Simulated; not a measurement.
# The crystal structure of VBrO

VBrO (space group Pmmn, No. 59); a = 3.405 Å, b = 3.796 Å and c = 8.303 Å. The picture shows the structure after relaxing cell and atoms with PBE with D4 dispersion.

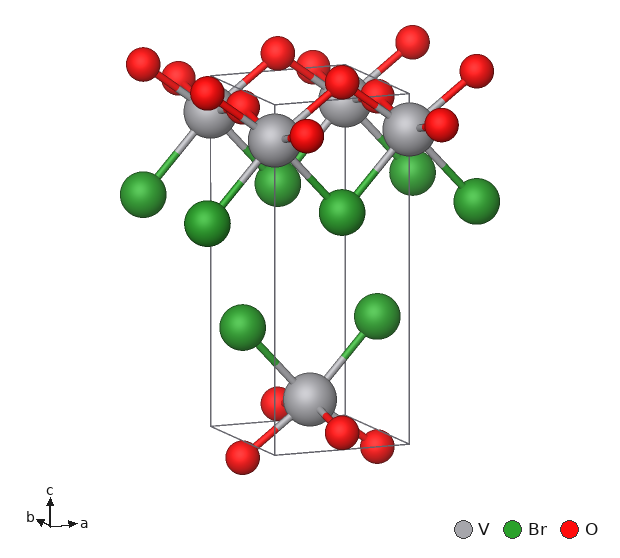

Thin lines mark the conventional cell. Atoms beyond the cell are drawn where they complete the neighbours of those inside.

Around each V lie four O and two Br, four at 1.95–2.11 Å and two at 2.50 Å. Each Br is bound to two V. Each O is bound to four V. The bonds drawn link the atoms into layers; none run from one layer to the next.

With 2 formula units in a cell of 107.3 Å³ the density is 4.54 g/cm³.

The run (cell relaxation, PBE+D4, spin-polarised, VBrO, 6 atoms, k-mesh 8×6×4, cutoff 420 eV) took 27 s on 4 threads of AMD EPYC 9R45 (Zen 5), shared host.
